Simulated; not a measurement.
# Which axis? Three views of Si

Si in the tetragonal space group I4/mmm, a = 6.605 Å and c = 3.815 Å. Cell and atoms were relaxed with LDA.

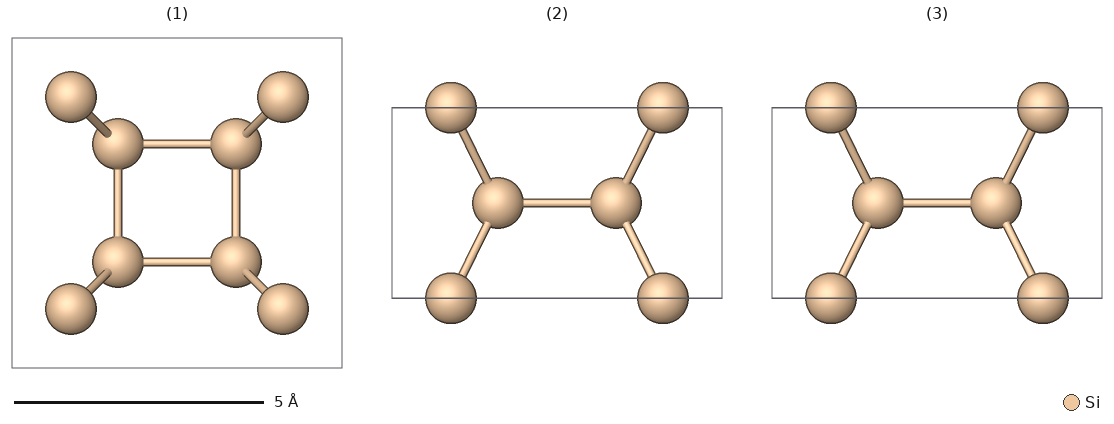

## Exercises

1. Which panel looks down c?

## Answers

1. Panel (1). Down c the outline of a tetragonal cell is a square, 6.60 Å on a side. The other two show rectangles of 6.60 by 3.82 Å.

Atoms that lie behind one another merge in such a view: the 12 balls drawn show at 6 places down a, 6 places down b and 8 places down c.

This is not the usual form of Si, which has the space group Fd3̄m.

The run (cell relaxation, LDA, Si, 4 atoms, k-mesh 10×10×10, cutoff 420 eV) took 13 s on 2 threads of Arm Neoverse V1, shared host.
